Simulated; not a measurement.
# Cu (Copper) (511): surface energy and levels, part 2 of 2

Aim: for Cu (Copper), cut the (511) surface, relax it and get its surface energy and levels.

DFT PBE, scalar-relativistic, plane waves, PAW.

### 5 All atoms of the slab relaxed

File input.yaml:

```yaml
crystal:
  lattice:
    - [2.5666196053, 0.0, 0.0]
    - [-1.2833098027, 6.6682733402, 0.0]
    - [0.0, 0.0, 27.5738167938]
  atoms:
    - { symbol: Cu, position: [0.1851851852, 0.3703703704, 0.2719971651] }
    - { symbol: Cu, position: [0.3703703704, 0.7407407407, 0.2973308135] }
    - { symbol: Cu, position: [0.5555555556, 0.1111111111, 0.3226644618] }
    - { symbol: Cu, position: [0.7407407407, 0.4814814815, 0.3479981101] }
    - { symbol: Cu, position: [0.9259259259, 0.8518518519, 0.3733317584] }
    - { symbol: Cu, position: [0.1111111111, 0.2222222222, 0.3986654067] }
    - { symbol: Cu, position: [0.2962962963, 0.5925925926, 0.423999055] }
    - { symbol: Cu, position: [0.4814814815, 0.962962963, 0.4493327034] }
    - { symbol: Cu, position: [0.6666666667, 0.3333333333, 0.4746663517] }
    - { symbol: Cu, position: [0.8518518519, 0.7037037037, 0.5] }
    - { symbol: Cu, position: [0.037037037, 0.0740740741, 0.5253336483] }
    - { symbol: Cu, position: [0.2222222222, 0.4444444444, 0.5506672966] }
    - { symbol: Cu, position: [0.4074074074, 0.8148148148, 0.576000945] }
    - { symbol: Cu, position: [0.5925925926, 0.1851851852, 0.6013345933] }
    - { symbol: Cu, position: [0.7777777778, 0.5555555556, 0.6266682416] }
    - { symbol: Cu, position: [0.962962963, 0.9259259259, 0.6520018899] }
    - { symbol: Cu, position: [0.1481481481, 0.2962962963, 0.6773355382] }
    - { symbol: Cu, position: [0.3333333333, 0.6666666667, 0.7026691865] }
    - { symbol: Cu, position: [0.5185185185, 0.037037037, 0.7280028349] }
basis:
  ecutwfc: 420
kpoints:
  mp_grid: { grid: [14, 5, 1] }
hamiltonian:
  xc: pbe
scf:
  occupations: { method: gaussian, width: 0.1 }
output:
  forces: true
  eigenvalues: true
  write_density: true
  write_potential: true
  elf: true
  volumetric_format: npy
relax:
  adjacent_minimum: "off"
  f_tol: 0.02
  max_steps: 60
efield:
  axis: 3
  dipole_correction: true
```

Started as:

```sh
$ dft run input.yaml --threads 4 --pin off --max-ram 10240MiB --backend cpu --events-out ev --progress --plain --runs-dir out
```

The log of the run:

```text
Warning: crystal.symmetry: narrowed to the stabiliser of the k-point mesh — unitary ops 2 → 1; excluded 1 operation that carries a point of the 14×5×1 mesh (shift [0, 0, 0]) off the mesh (the run samples exactly the mesh kpoints.mp_grid names, as under crystal.symmetry.detect: false, and its converged state has the mesh's symmetry, not the crystal's; ε∞, the Born charges and the force constants of a linear response (`dielectric:` by the response, `phonons.method: dfpt`) are averaged over those of the crystal's operations that the state keeps within a tolerance, where `mesh_tensors`, `unaveraged_element` or `gamma_mean_max_change_ev_ang2` stands beside them; a row that `dielectric.field_direction` solves alone is averaged likewise, with nothing beside; a Γ-centred mesh of equal divisions is mapped onto itself by every operation and keeps the whole group, as does a half-shifted one under kpoints.further_shifts: images)
Warning: RAYON_NUM_THREADS=4 ignored (pool sized by the plan → 4); use --threads N
Engine: dft, x86_64-unknown-linux-gnu
Pseudopotentials: kind: paw
Pseudopotential: Cu, paw, valence charge 19, recommended cutoff 420 eV (normal), Cu.paw
Functional definition: PBE
  parameter kappa = 0.804
  parameter beta = 0.06672455060314922
  exchange = pbe_x(kappa = kappa, mu = beta*pi^2/3)
  correlation = pbe_c(beta = beta)
Crystal: 19 atoms, lattice volume = 471.924 Å³
Basis set: ecut = 420 eV, 9267 PW (Γ), exchange–correlation on 36×96×384 points (8 copies of the dense FFT grid, shifted against one another)
Bands: 217, of which v1, the nominal top of the filled ones, is band 181 counted from 1 (180 counted from 0)
Symmetry: 1 space group operations
k-points: 36 of 70 (time reversal used)
Non-local potential: Cu, projectors of the file, l = 0: 3, l = 1: 2, l = 2: 3, l = 3: 1
PAW form: soft (Blöchl's): semilocal exchange-correlation on the pseudo side does not see the compensation charge
PAW one-centre angular grid: Cu, 590 points (default); XC on 64 Gauss nodes
Initial density: superposition of atomic densities (neutral atoms: chi_scale 0, normalization atom), corrected by the library's trained network
Initial wavefunctions: pseudopotential atomic-orbital guess
Functional: x = pbe(κ = 0.804, μ = 0.2195149727645171), c = pbe(β = 0.06672455060314922)
SCF iter   1: F=—  HF=-125874.867068 eV  |F-HF|=—  |Δ(HF+E_count)|=         —  Δρ=1.90e-3  dr2=1.65e-1  ethr=1.77e-3  p=-0.000 e·Å  D=-2.93e-12 V/Å  ΔV_dip=0.00 eV  dr2_dipole=8.59e-8  V_vac-E_F(+/−)=4.32/4.32 eV  ⟨swp⟩=6.2  Hψ=30134  notcnv=0  defer=512
efield: sawtooth ramp at fractional position 0.9500 (placed from the atoms, in the widest stretch of the axis that holds none; the zero of the levels goes with the place), width 0.1000; the density the first Hamiltonian is built on has a dipole p = -0.000 e·Å; the dipole correction subtracts the counter field D = -2.93e-12 V/Å, which shifts the + side's vacuum level by +0.00 eV against the − side's; the planar-averaged density in the ramp window peaks in size at 9.3e-6 e/Å³
preconditioner: auto → LDOS  [metal: Δε(μ)=0.014 eV  Ē_g=8.503 eV  σ=0.100 eV  W_gap=0.08  n_scr=122 (ndim 8)  ℏωp=24.7 eV  f_vac=0.485  D(μ)=8.16/eV (n_scr^D=40)  β→1.0]
SCF iter   2: F=—  HF=-125874.873233 eV  |F-HF|=—  |Δ(HF+E_count)|=   6.17e-3  Δρ=1.76e-3  dr2=1.62e-2  ethr=4.57e-5  p=0.000 e·Å  D=2.82e-6 V/Å  ΔV_dip=-0.00 eV  dr2_dipole=3.63e-8  V_vac-E_F(+/−)=4.39/4.39 eV  ⟨swp⟩=2.3  Hψ=11970  notcnv=0  defer=774
SCF iter   3: F=—  HF=-125874.875759 eV  |F-HF|=—  |Δ(HF+E_count)|=   2.53e-3  Δρ=2.19e-3  dr2=1.39e-2  ethr=4.49e-6  p=-0.000 e·Å  D=-2.22e-6 V/Å  ΔV_dip=0.00 eV  dr2_dipole=8.03e-8  V_vac-E_F(+/−)=4.40/4.40 eV  ⟨swp⟩=2.0  Hψ=13339  notcnv=0  defer=774
SCF iter   4: F=—  HF=-125874.873438 eV  |F-HF|=—  |Δ(HF+E_count)|=   2.32e-3  Δρ=9.62e-4  dr2=3.00e-3  ethr=3.84e-6  p=-0.000 e·Å  D=-4.16e-7 V/Å  ΔV_dip=0.00 eV  dr2_dipole=1.08e-7  V_vac-E_F(+/−)=4.40/4.40 eV  ⟨swp⟩=2.0  Hψ=12149  notcnv=0  defer=774
SCF iter   5: F=—  HF=-125874.873128 eV  |F-HF|=—  |Δ(HF+E_count)|=   3.09e-4  Δρ=3.21e-4  dr2=3.22e-4  ethr=8.32e-7  p=-0.000 e·Å  D=-5.33e-7 V/Å  ΔV_dip=0.00 eV  dr2_dipole=2.72e-8  V_vac-E_F(+/−)=4.41/4.41 eV  ⟨swp⟩=2.9  Hψ=10779  notcnv=0  defer=774
SCF iter   6: F=—  HF=-125874.873081 eV  |F-HF|=—  |Δ(HF+E_count)|=   4.79e-5  Δρ=5.62e-5  dr2=1.25e-5  ethr=8.92e-8  p=0.000 e·Å  D=3.43e-7 V/Å  ΔV_dip=-0.00 eV  dr2_dipole=6.12e-11  V_vac-E_F(+/−)=4.41/4.41 eV  ⟨swp⟩=2.6  Hψ=10854  notcnv=0  defer=774
iter 7 did not close the SCF: its close was put off until two iterations running show no level that it waits for move by more than its bar (scf_convergence_deferred on its scf_iter line)
SCF iter   7: F=-125874.873093 eV  HF=-125874.873092 eV  |F-HF|=1.17e-6  |Δ(HF+E_count)|=   1.14e-5  Δρ=3.36e-5  dr2=4.38e-6  ethr=2.77e-9  p=0.000 e·Å  D=8.02e-8 V/Å  ΔV_dip=-0.00 eV  dr2_dipole=1.27e-9  V_vac-E_F(+/−)=4.41/4.41 eV  ⟨swp⟩=22.4  Hψ=93566  notcnv=0
SCF iter   8: F=-125874.873096 eV  HF=-125874.873096 eV  |F-HF|=6.85e-7  |Δ(HF+E_count)|=   3.52e-6  Δρ=1.37e-5  dr2=9.29e-7  ethr=1.21e-9  p=0.000 e·Å  D=1.04e-7 V/Å  ΔV_dip=-0.00 eV  dr2_dipole=8.34e-10  V_vac-E_F(+/−)=4.41/4.41 eV  ⟨swp⟩=13.0  Hψ=67407  notcnv=0
SCF 1 converged in 8 iterations: F = -125874.873096 eV  dr2 = 9.29e-7
relax step   1: F+E_penalty+E_count = -125874.87309621 eV  Δ(F+E_penalty+E_count) = +0.000e0 eV  max|allowed force component| = 4.644e-1 eV/Å  Δτ_max = 0.0000 Å  (8 SCF iters, dr2 threshold 1.00e-5 eV, accepted)
[... 13 lines left out ...]
relax step   2: F+E_penalty+E_count = -125874.92173154 eV  Δ(F+E_penalty+E_count) = -4.864e-2 eV  max|allowed force component| = 2.929e-1 eV/Å  Δτ_max = 0.0498 Å  (7 SCF iters, dr2 threshold 1.35e-5 eV, accepted)
[... 11 lines left out ...]
relax step   3: F+E_penalty+E_count = -125874.95421816 eV  Δ(F+E_penalty+E_count) = -3.249e-2 eV  max|allowed force component| = 4.501e-2 eV/Å  Δτ_max = 0.0649 Å  (8 SCF iters, dr2 threshold 5.36e-6 eV, accepted)
[... 12 lines left out ...]
relax step   4: F+E_penalty+E_count = -125874.95489376 eV  Δ(F+E_penalty+E_count) = -6.756e-4 eV  max|allowed force component| = 1.946e-2 eV/Å  Δτ_max = 0.0181 Å  (9 SCF iters, accepted)
WARN: The output density's exchange-correlation potential varies sharply where the density is thin. Do not read a vacuum level from v_tot or v_xc, or from such a field of the output density. On a cell that repeats whose density bears no net charge and no dipole along the vacuum's axis use v_es (v_loc + v_h of the components); under efield.dipole_correction with no amplitude use v_es + v_field, which holds any external_charges[].barrier, or the levels of the report's work_function block, which leave it out; under a non-zero efield.amplitude the vacuum is tilted and has no level; on a cell that repeats and bears such a dipole with no correction it is tilted too, and efield.dipole_correction with no amplitude gives each side of its ramp a level where efield: is served; in a cell that repeats whose density bears a net charge (total_charge, or a fill off its count) it is curved and has none; of a slab under crystal.periodic whose density bears no net charge use v_es, which has a level on each side, short of where the two are joined; of another it falls or rises all the way out and has none; of a slab beside external_charges read slab_vacuum_level instead, which it has where they leave it neutral. The grid or the basis barely resolves most such structure, and the values can differ between equally converged runs; as a rule a tighter scf.convergence.dr2_threshold does not remove it. Where the density itself ripples (under the LDA too) a higher basis.ecutwfc lessens it. The files hold the spikes' plane waves up to the density's cutoff. Files: v_tot_of_output_density and the like, and their columns of v_z.tsv (output.write_potential); v_xc_of_output_density and the like, and their columns of v_comp_z.tsv (output.write_potential_components). Measured: with its Gaussian average of σ = 0.25 Å subtracted twice, the exchange-correlation potential is over 0.1 eV at 26 of the grid points where the equally averaged density (valence and model cores) is under 1e-3 e/Å³, and 0.156 eV at the most among them, at an averaged density of 1.2e-8 e/Å³. The input density's (outcome.potential() and, of a run that writes arrays, v_tot and v_xc) is over 0.1 eV, so measured, at 305 points of its own thin density, 0.161 eV at the most. See output.write_potential in the manual, Limitations
SCF converged after 9 iterations
Free energy (F): -125874.954894 eV
Harris-Foulkes:  -125874.954894 eV  (|F-HF|=1.06e-7)
Internal energy: -125874.913099 eV  (E = F + TS)
E sigma→0 (E₀):  -125874.933996 eV
Entropy (-TS):   -0.041795 eV (-2.200 meV/atom)
Fermi energy:    5.682165 eV
Dipole field:    D = 0.000001 V/Å  (p = 0.000003 e·Å, saw-weighted, corrected)
Work function:   Φ+ = 4.4363 eV   Φ− = 4.4364 eV
Levels:          The Fermi level and band energies are counted from a zero that moves with the ramp; work functions are not
--- Per-component energies (eV) ---
  E_band       = -10785.459754
  E_kinetic    = 5694.238509
  E_local      = -939608.567980  (includes V_loc(G=0)·N_el)
  E_nonlocal   = 7427.563278
  E_hartree    = 463253.336206
  E_xc         = -1692.678875
  E_vxc        = -2183.526782  (∫ρ·V_xc dr)
  E_paw        = -31614.500933  (= ΣΔE_a)
  E_vpaw       = -8621.835230  (= ΣTr[D̂ρ^β])
  E_aug_tail   = 0.005164  (compensation charges beyond the density's cutoff)
  E_efield     = 0.000000  (sawtooth field / dipole correction)
  E_vefield    = 0.000000  (∫n·V_field dr)
  E_ewald      = 370665.691533
  E_smearing   = -0.041795  (= −TS)
  E_closure    = -0.000000  (closes the sum)
  Σ components = -125874.954894   (vs F -125874.954894, Δ=0.00e0)
--- Forces (eV/Å), atoms counted from 1 ---
  atom   1  Cu     0.00014153     0.00130645    -0.01670670
  atom   2  Cu     0.00003125     0.00001464    -0.00550171
  atom   3  Cu     0.00019247    -0.01725534    -0.00960156
  atom   4  Cu     0.00009796     0.01724659     0.00603386
  atom   5  Cu     0.00002828     0.00403454    -0.00635663
  atom   6  Cu    -0.00011515     0.00089825     0.01944604
  atom   7  Cu    -0.00009075    -0.00523689     0.00740400
  atom   8  Cu    -0.00030870    -0.00059202     0.00255846
  atom   9  Cu    -0.00029478    -0.00320270     0.00904954
  atom  10  Cu    -0.00000035    -0.00000247     0.00000367
  atom  11  Cu     0.00029422     0.00320085    -0.00904607
  atom  12  Cu     0.00030821     0.00059039    -0.00255488
  atom  13  Cu     0.00009107     0.00523547    -0.00740244
  atom  14  Cu     0.00011414    -0.00090294    -0.01945516
  atom  15  Cu    -0.00002849    -0.00403311     0.00635339
  atom  16  Cu    -0.00009793    -0.01725457    -0.00602911
  atom  17  Cu    -0.00019277     0.01726973     0.00961961
  atom  18  Cu    -0.00003079    -0.00000979     0.00548977
  atom  19  Cu    -0.00013926    -0.00130817     0.01669661
  max |Σ_I F_I| component: 1.08e-6 eV/Å
--- Band table (eV; the first three rows and the last of 36) ---
  k-point 0: bands = ["-106.9327", "-106.9327", "-106.9042", "-106.9041", "-106.8993", "-106.8912", "-106.8898", "-106.8833", "-106.8822", "-106.8767", "-106.8744", "-106.8570", "-106.8569", "-106.6864", "-106.6864", "-106.4515", "-106.4515", "-106.4129", "-106.4129", "-64.3306", "-64.3275", "-64.3103", "-64.3100", "-64.3040", "-64.3004", "-64.2964", "-64.2951", "-64.2896", "-64.2831", "-64.2804", "-64.2755", "-64.2744", "-64.2743", "-64.2705", "-64.2623", "-64.2617", "-64.2514", "-64.2473", "-64.2461", "-64.2440", "-64.2429", "-64.2385", "-64.2383", "-64.2330", "-64.2326", "-64.2308", "-64.2261", "-64.2255", "-64.2225", "-64.2186", "-64.2158", "-64.2142", "-64.2126", "-64.2118", "-64.2114", "-64.2068", "-64.2013", "-64.1992", "-64.0951", "-64.0951", "-64.0384", "-64.0384", "-64.0210", "-64.0210", "-63.8582", "-63.8581", "-63.8192", "-63.8192", "-63.8013", "-63.8013", "-63.7980", "-63.7980", "-63.7933", "-63.7933", "-63.7677", "-63.7677", "-3.4650", "-2.8870", "-1.9666", "-0.8272", "-0.3816", "-0.3536", "-0.0627", "0.0765", "0.3344", "0.4467", "0.5331", "0.7211", "0.9017", "1.0623", "1.1670", "1.3130", "1.3269", "1.4981", "1.5156", "1.5698", "1.5933", "1.7225", "1.7622", "1.9583", "2.0301", "2.2362", "2.2937", "2.3094", "2.3758", "2.4946", "2.5421", "2.6105", "2.6349", "2.6349", "2.6441", "2.6615", "2.6880", "2.7020", "2.7027", "2.7145", "2.7188", "2.7307", "2.7396", "2.7898", "2.8038", "2.8199", "2.8256", "2.8345", "2.8746", "2.8776", "2.8834", "2.9094", "2.9387", "2.9717", "3.0109", "3.0155", "3.0381", "3.0784", "3.0975", "3.1098", "3.2163", "3.2238", "3.2376", "3.2839", "3.3098", "3.3197", "3.3473", "3.3529", "3.3845", "3.4779", "3.4893", "3.5006", "3.5247", "3.5280", "3.5558", "3.5710", "3.6154", "3.6426", "3.6554", "3.6566", "3.7261", "3.7412", "3.7459", "3.7620", "3.8070", "3.8812", "3.8955", "3.9275", "3.9412", "3.9786", "3.9869", "4.0366", "4.0527", "4.0674", "4.1155", "4.1286", "4.1397", "4.1589", "4.1666", "4.2090", "4.2243", "4.2528", "4.2605", "4.2664", "4.4803", "4.5524", "4.6553", "4.7975", "4.8463", "5.5659", "5.8944", "6.3308", "7.1059", "7.6191", "8.4173", "8.7051", "9.1562", "9.9982", "10.2204", "10.3573", "11.2442", "11.7655", "12.3751", "12.4412", "12.4746", "12.4802", "12.9195", "12.9374", "13.0318", "13.0495", "13.5657", "13.6612", "13.8623", "13.9085", "13.9418", "13.9979", "14.5583", "14.5677", "14.8915", "15.1317", "15.3593"]
[... 3 lines left out ...]
--- Relaxed structure (4 steps of the walk, 4 accepted, 0 SCFs on fresh bases) ---
  F+E_penalty+E_count = -125874.95489376 eV   max|allowed force component| = 1.946e-2 eV/Å
  atoms:
    - { symbol: Cu, position: [0.1872723129455205, 0.3748436962047842, 0.27668315190944925] }
    - { symbol: Cu, position: [0.3709721905462391, 0.7419466015217423, 0.29921106150673793] }
    - { symbol: Cu, position: [0.5549824483249912, 0.109239073346744, 0.3210629425031453] }
    - { symbol: Cu, position: [0.7423126306518056, 0.48382647890352665, 0.34865791503135624] }
    - { symbol: Cu, position: [0.9284409081622569, 0.8567101912944136, 0.3729536927067959] }
    - { symbol: Cu, position: [0.11208194837679261, 0.22349093213336968, 0.3985459711540318] }
    - { symbol: Cu, position: [0.297320323622321, 0.5946418754956132, 0.42409910108335236] }
    - { symbol: Cu, position: [0.4820452757395727, 0.9639411603100106, 0.44919586820305857] }
    - { symbol: Cu, position: [0.6672344723731225, 0.3340289171279481, 0.4747615207834664] }
    - { symbol: Cu, position: [0.8518521027890842, 0.7037040063583399, 0.4999999657673475] }
    - { symbol: Cu, position: [0.03646974612991025, 0.07337900966315339, 0.5252384235909104] }
    - { symbol: Cu, position: [0.22165891639956137, 0.4434667369399467, 0.5508040891991559] }
    - { symbol: Cu, position: [0.40638359162268656, 0.8127658499677084, 0.5759008784694982] }
    - { symbol: Cu, position: [0.5916220395308737, 0.18391666988177446, 0.6014540000800802] }
    - { symbol: Cu, position: [0.7752628986169661, 0.550697329075729, 0.6270463548385661] }
    - { symbol: Cu, position: [0.9613908874491013, 0.9235808102181481, 0.6513421237759054] }
    - { symbol: Cu, position: [0.14872068990665174, 0.29816750275367, 0.6789368841905695] }
    - { symbol: Cu, position: [0.33273116756290927, 0.6654602093088062, 0.7007890860644199] }
    - { symbol: Cu, position: [0.5164306344496349, 0.03256331989457146, 0.7233169691421534] }
```

It took 17 min on 4 threads of Intel Xeon at 2.50GHz (Skylake/Cascade Lake), shared host; peak memory 3.8 GiB.

Relaxation path:

| step | E - E(step 1) (eV/cell) | largest force component (eV/Å) |
| --- | --- | --- |
| 1 | 0.0000 | 0.4644 |
| 2 | -0.0486 | 0.2929 |
| 3 | -0.0811 | 0.0450 |
| 4 | -0.0818 | 0.0195 |

Step 1 is the start.

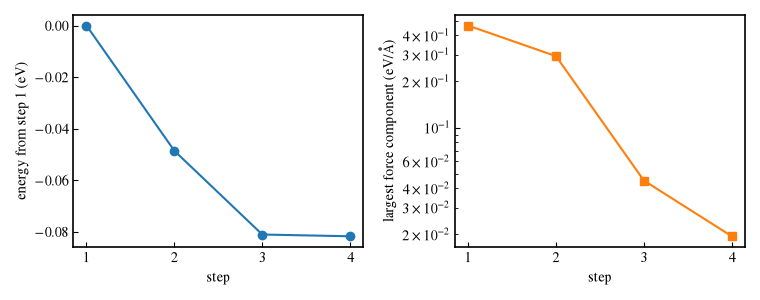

Energy and largest force along the relaxation.

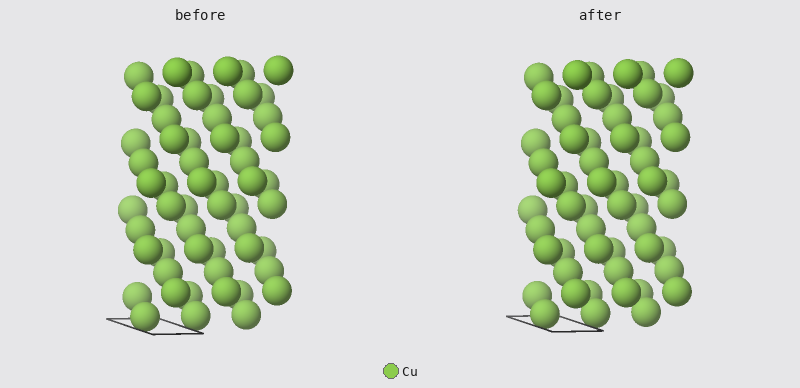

Before and after, at one scale.

Read from this run: work function 4.44 eV.

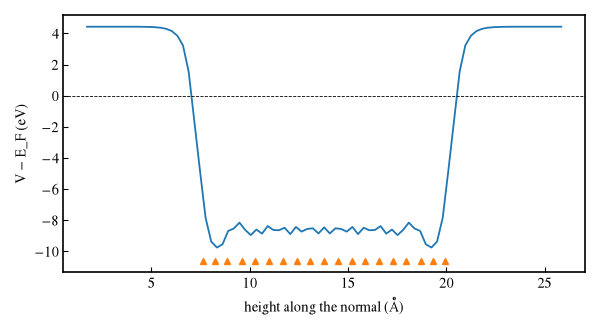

Plane-averaged electrostatic potential energy of an electron across the slab, counted from the Fermi level; triangles mark the atomic planes. The flat parts are the vacuum levels.

The maps below are laid out on this run's own conventional cell (a, b, c = 13.337, 2.567, 27.574 Å).

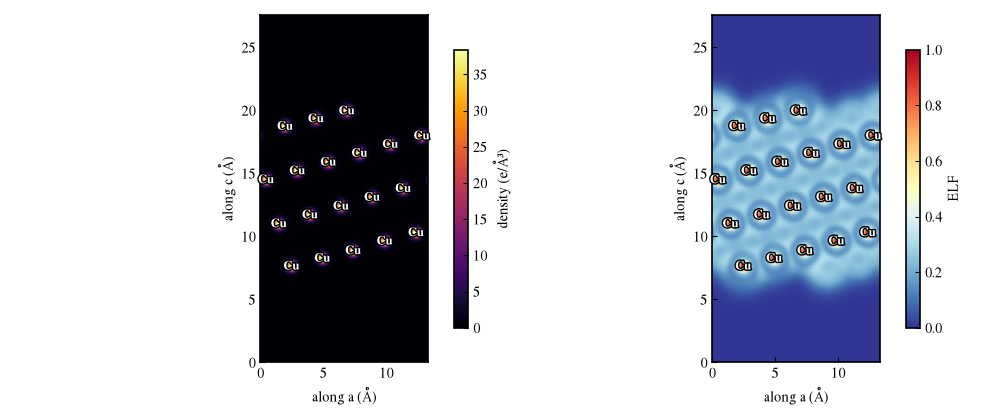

Density (left) and ELF (right) in a lattice plane of the grid's cell (edges 13.34 and 27.57 Å, at 0.000 of the third edge), which holds Cu. Only atoms in the plane are labelled; the density scale stops at 38.40 e/Å³. Both are smooth fields of the valence electrons: close to the nuclei they are not physical.

### 6 Surface energy and levels of (511)

γ = (E_slab − N E_bulk) / (2A); here N = 19 and A = 17.11 Å².

|  | as cut | relaxed |
| --- | --- | --- |
| surface energy, mean of both faces | 1.62 J/m² | 1.58 J/m² |
| work function | 4.42 eV | 4.44 eV |
| dipole along +c (e·Å/cell) | 0.000 | 0.000 |

How the layers moved (bottom to top):

```
plane  atoms  spacing to the next, as cut (Å)  relaxed (Å)  change (%)  rumpling (Å)
    1     Cu                            0.699        0.621       -11.1         0.000
    2     Cu                            0.699        0.603       -13.7         0.000
    3     Cu                            0.699        0.761        +8.9         0.000
    4     Cu                            0.699        0.670        -4.1         0.000
    5     Cu                            0.699        0.706        +1.0         0.000
    6     Cu                            0.699        0.705        +0.9         0.000
    7     Cu                            0.699        0.692        -0.9         0.000
    8     Cu                            0.699        0.705        +0.9         0.000
    9     Cu                            0.699        0.696        -0.4         0.000
   10     Cu                            0.699        0.696        -0.4         0.000
   11     Cu                            0.699        0.705        +0.9         0.000
   12     Cu                            0.699        0.692        -0.9         0.000
   13     Cu                            0.699        0.705        +0.9         0.000
   14     Cu                            0.699        0.706        +1.0         0.000
   15     Cu                            0.699        0.670        -4.1         0.000
   16     Cu                            0.699        0.761        +8.9         0.000
   17     Cu                            0.699        0.603       -13.7         0.000
   18     Cu                            0.699        0.621       -11.1         0.000
   19     Cu                                                                   0.000
```

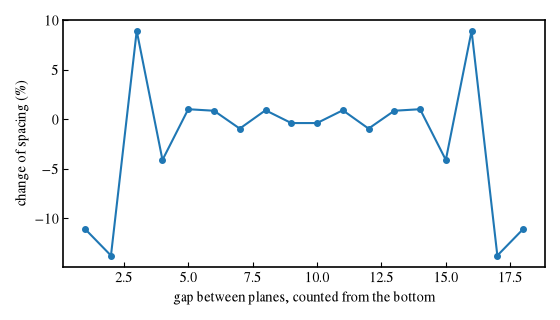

Change of each interlayer spacing on relaxation.

### 7 What came out

What follows sums up all 2 parts.

| quantity | value |
| --- | --- |
| surface energy, (511), cut with Cu on top | 1.58 J/m² |
| work function, (511), cut with Cu on top | 4.44 eV |

**Reading.** The outermost spacing of (511) contracts by 11.1 %, and relaxation gains 0.038 J/m² a face.
